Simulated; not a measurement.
# Monolayer Bi₂Pd as photoemission might map it

A single sheet of Bi₂Pd, cut from the crystal (space group I4/mmm), with relaxed atoms (a = 3.216 Å in the plane). On the left, the states along lines of the zone; on the right, cuts at fixed wave vector, each scaled to its own maximum. Calculated with the PBEsol functional (a plane-wave cutoff of 420 eV and 12 × 12 × 1 k-points). Zero is the Fermi level.

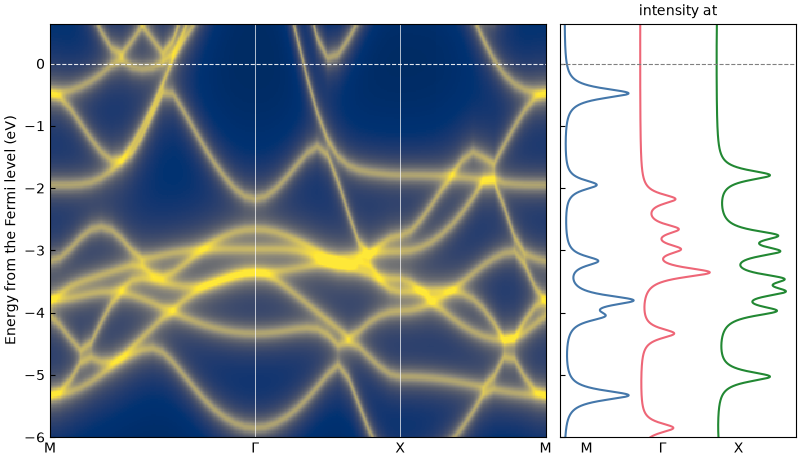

Bands cross the Fermi level on this path, so the sheet is a metal in this calculation. The curve at M has its uppermost filled peaks at −0.48 and −1.95 eV.

For this picture levels are drawn 200 meV wide (full width at half height), and joined by number between the computed points, so a crossing can look like a narrow gap; bright means much weight. Kohn–Sham levels stand in for the energies that photoemission would measure, and matrix elements, which fade or hide some bands in a real spectrum, are left out. Photoemission itself sees only the part below zero. Spin–orbit coupling is left out. It splits the 6p states of Bi by over 1 eV, so the real states there look different.

Run time: 7 s on 8 threads of Arm Neoverse N1, shared host (SCF, states at listed k-points, fields at the nuclei and DOS, PBEsol, Bi2Pd, 3 atoms, k-mesh 12×12×1, cutoff 420 eV).
